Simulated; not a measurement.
# CH3F2NSSi: a spread of methods and bases, part 2 of 2

Gaussian basis; the settings change from run to run. The steps go on from the part before.

**9. wB97X/def2-mTZVPP**

Set apart from the defaults: unrestricted orbitals, atoms shaken by 0.03 Å, high accuracy.

The input, in.yaml:

```yaml
crystal:
  periodic: [false, false, false]
  atoms:
    - {symbol: N, position_ang: [-0.460054, -2.311892, -1.119235]}
    - {symbol: C, position_ang: [-0.252705, -1.177761, -0.648607]}
    - {symbol: F, position_ang: [-0.448486, -0.124982, -1.449700]}
    - {symbol: S, position_ang: [0.273652, -0.710030, 0.968499]}
    - {symbol: Si, position_ang: [0.303614, 1.430194, 0.677100]}
    - {symbol: F, position_ang: [0.619350, 2.066229, 2.085913]}
    - {symbol: H, position_ang: [-0.227925, -3.076398, -0.441668]}
    - {symbol: H, position_ang: [1.249815, 1.863916, -0.306355]}
    - {symbol: H, position_ang: [-1.075921, 1.964650, 0.348388]}
basis:
  gaussian: {orbitals: def2-mTZVPP}
magnetization: {spin_polarized: true, initial_magnetization: 0}
hamiltonian: {xc: {name: wB97X}}
accuracy: high
```

The run is started by

```
$ dft run in.yaml --threads 4 --pin off --events-out ev --progress --plain --max-ram 10444MiB
```

The program printed:

```text
Functional definition: wB97X
  name "wB97X"
  cite "Chai & Head-Gordon, J. Chem. Phys. 128, 084106 (2008) doi:10.1063/1.2834918"
  cite "Becke, J. Chem. Phys. 107, 8554 (1997) doi:10.1063/1.475007"
  parameter omega = 0.3/bohr
  parameter cx = 0.157706
  parameter cx1 = 0.726479
  parameter cx2 = 1.04760
  parameter cx3 = -5.70635
  parameter cx4 = 13.2794
  parameter css1 = -4.33879
  parameter css2 = 18.2308
  parameter css3 = -31.7430
  parameter css4 = 17.2901
  parameter cos1 = 2.37031
  parameter cos2 = -11.3995
  parameter cos3 = 6.58405
  parameter cos4 = -3.78132
  # The coefficients of nought are those of the uniform gas.
  exchange = spin_sum(e_x_unif_sr(omega)*poly(b97_u_x, 1 - cx, cx1, cx2, cx3, cx4)) + cx*exact_x_sr(omega)
      + exact_x_lr(omega)
  correlation = spin_sum(e_c_pw_same_spin*poly(b97_u_same, 1, css1, css2, css3, css4))
      + integral(e_c_pw_opposite_spin*poly(b97_u_opposite, 1, cos1, cos2, cos3, cos4))
3212 factors; integrals over basis functions are off by at most 2.2e-8 eV
509 factors; integrals over basis functions are off by at most 1.7e-9 eV
mean field evaluation 1: about -26719.7650 eV, gradient 4.1e1 eV
mean field evaluation 2: about -26717.6089 eV, gradient 4.9e1 eV
mean field evaluation 4: about -26725.5521 eV, gradient 2.0e0 eV
mean field evaluation 8: about -26725.7386 eV, gradient 2.0e-1 eV
mean field evaluation 16: about -26725.7390 eV, gradient 2.6e-4 eV
mean field -26725.73898121 eV, -982.1527922030 hartree, gradient 5.7e-8 eV, S^2 0.000000; 0 other end points of the search recorded, 0 dependent functions left out
reference -26725.73897803 eV, -982.1527920859 hartree; 32, 32 occupied and 128, 128 virtual orbitals, 3212 factors
Total energy: -26725.73897803 eV, -982.1527920859 hartree
```

Wall time 20 s (4 threads of INTEL XEON PLATINUM 8581C at 2.10GHz, shared host); peak memory 1.8 GiB.

⟨S²⟩ 0.000.

**10. B97/def2-SVP**

Set apart from the defaults: unrestricted orbitals, density fitting with cc-pVTZ-jkfit, high accuracy, the search for lower states set to light.

The input, in.yaml:

```yaml
crystal:
  periodic: [false, false, false]
  atoms:
    - {symbol: N, position_ang: [-0.391378, -2.317433, -1.119247]}
    - {symbol: C, position_ang: [-0.216865, -1.177568, -0.659998]}
    - {symbol: F, position_ang: [-0.398377, -0.124823, -1.477172]}
    - {symbol: S, position_ang: [0.251951, -0.676039, 0.960992]}
    - {symbol: Si, position_ang: [0.246675, 1.457360, 0.647245]}
    - {symbol: F, position_ang: [0.661614, 2.025096, 2.078605]}
    - {symbol: H, position_ang: [-0.232093, -3.044784, -0.430762]}
    - {symbol: H, position_ang: [1.271198, 1.861205, -0.334724]}
    - {symbol: H, position_ang: [-1.104326, 1.950687, 0.317962]}
basis:
  gaussian: {orbitals: def2-SVP, fitting: {mean_field: cc-pVTZ-jkfit}}
magnetization: {spin_polarized: true, initial_magnetization: 0}
hamiltonian: {xc: {name: B97}}
accuracy: high
scf: {lower_state_search: light}
output: {forces: true}
```

The command is unchanged.

The program printed:

```text
Functional definition: B97
  name "B97"
  cite "Becke, J. Chem. Phys. 107, 8554 (1997) doi:10.1063/1.475007"
  parameter cx = 0.1943
  parameter cx0 = 0.8094
  parameter cx1 = 0.5073
  parameter cx2 = 0.7481
  parameter css0 = 0.1737
  parameter css1 = 2.3487
  parameter css2 = -2.4868
  parameter cos0 = 0.9454
  parameter cos1 = 0.7471
  parameter cos2 = -4.5961
  exchange = spin_sum(e_x_unif_s*poly(b97_u_x, cx0, cx1, cx2)) + cx*exact_x
  correlation = spin_sum(e_c_pw_same_spin*poly(b97_u_same, css0, css1, css2))
      + integral(e_c_pw_opposite_spin*poly(b97_u_opposite, cos0, cos1, cos2))
648 factors; integrals over basis functions are off by at most 1.6e-1 eV
mean field evaluation 1: about -26700.3703 eV, gradient 4.1e1 eV
mean field evaluation 2: about -26677.7989 eV, gradient 7.9e1 eV
mean field evaluation 4: about -26706.7108 eV, gradient 6.1e0 eV
mean field evaluation 8: about -26706.8440 eV, gradient 1.2e-1 eV
mean field evaluation 16: about -26706.8441 eV, gradient 4.6e-6 eV
mean field -26706.84406770 eV, -981.4584169390 hartree, gradient 5.3e-8 eV, S^2 0.000000; 0 other end points of the search recorded, 0 dependent functions left out
the calculation of the forces begins
reference -26706.84406967 eV, -981.4584170113 hartree; 32, 32 occupied and 75, 75 virtual orbitals, 648 factors
Total energy: -26706.84406967 eV, -981.4584170113 hartree
Atom 0 at    -0.391378    -2.317433    -1.119247 Å, force    -0.151404    -0.574564    -0.462069 eV/Å
Atom 1 at    -0.216865    -1.177568    -0.659998 Å, force    -0.037045     0.212473    -0.167424 eV/Å
Atom 2 at    -0.398377    -0.124823    -1.477172 Å, force    -0.044194     0.307304    -0.206184 eV/Å
Atom 3 at     0.251951    -0.676039     0.960992 Å, force     0.163123    -0.186728     0.615114 eV/Å
Atom 4 at     0.246675     1.457360     0.647245 Å, force    -0.248641    -0.020747    -0.903469 eV/Å
Atom 5 at     0.661614     2.025096     2.078605 Å, force     0.307451     0.441869     1.057846 eV/Å
Atom 6 at    -0.232093    -3.044784    -0.430762 Å, force     0.042030    -0.257286     0.190837 eV/Å
Atom 7 at     1.271198     1.861205    -0.334724 Å, force     0.086028     0.034829    -0.090413 eV/Å
Atom 8 at    -1.104326     1.950687     0.317962 Å, force    -0.117348     0.042849    -0.034238 eV/Å
Dipole moment:     0.040583     0.043774     0.141565 e Å
```

It took 9.5 s on 4 threads of INTEL XEON PLATINUM 8581C at 2.10GHz, shared host; peak memory 0.82 GiB.

Largest force 1.187 eV/Å, dipole 0.74 D, ⟨S²⟩ 0.000.

**11. The runs in one table**

```
                 level  charge  multiplicity               geometry  functions  energy (eV)   time
     B3LYP5/cc-pVTZ-DK       0             1  relaxed, point charge        230   -26774.865  3.1 s
B2GP-PLYP/x2c-TZVPPall       1             2                relaxed        250   -26755.114   32 s
        PBEsol/pcseg-2      -1             2                 shaken        230   -26653.655   17 s
       B97/def2-mTZVPP       0             1                relaxed        160   -26722.710  2.5 s
           B97/pcseg-2       1             2                relaxed        230   -26713.462  9.5 s
           B97/pcseg-2       0             3                relaxed        230   -26718.315   40 s
 CAM-B3LYP/aug-cc-pVDZ       0             1                 shaken        173   -26720.043  3.7 s
     wB97X/def2-mTZVPP       0             1                 shaken        160   -26725.739   20 s
          B97/def2-SVP       0             1                relaxed        107   -26706.844  9.5 s
```

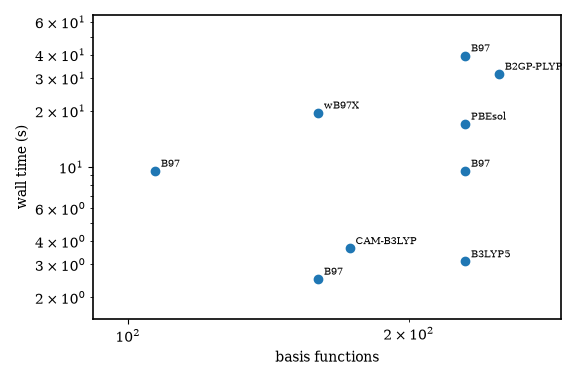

Wall time against the number of basis functions (shared host).

**12. What came out**

What follows sums up all 2 parts.

```
                                         quantity                   value
                                             runs                       9
                                         quickest  B97/def2-mTZVPP, 2.5 s
                                          slowest       B97/pcseg-2, 40 s
spread of total energies, same state and geometry                 15.9 eV
```

**Reading.** B97/pcseg-2 took 16 times as long as B97/def2-mTZVPP. The jobs differ in tasks and options as well as level. Total energies at one charge and spin differ by 16 eV between levels, so only differences within one level mean anything. At the PBE0-D4/def2-TZVP geometry and in the same state, the sound runs without point charges leave forces up to 1.19 eV/Å (B97/def2-SVP), against 19.5 eV/Å where the atoms were moved.

Hardware for the timed runs behind this: 4 threads of Intel Xeon Platinum 8581C. The machines were shared with other jobs. The program was a development build.
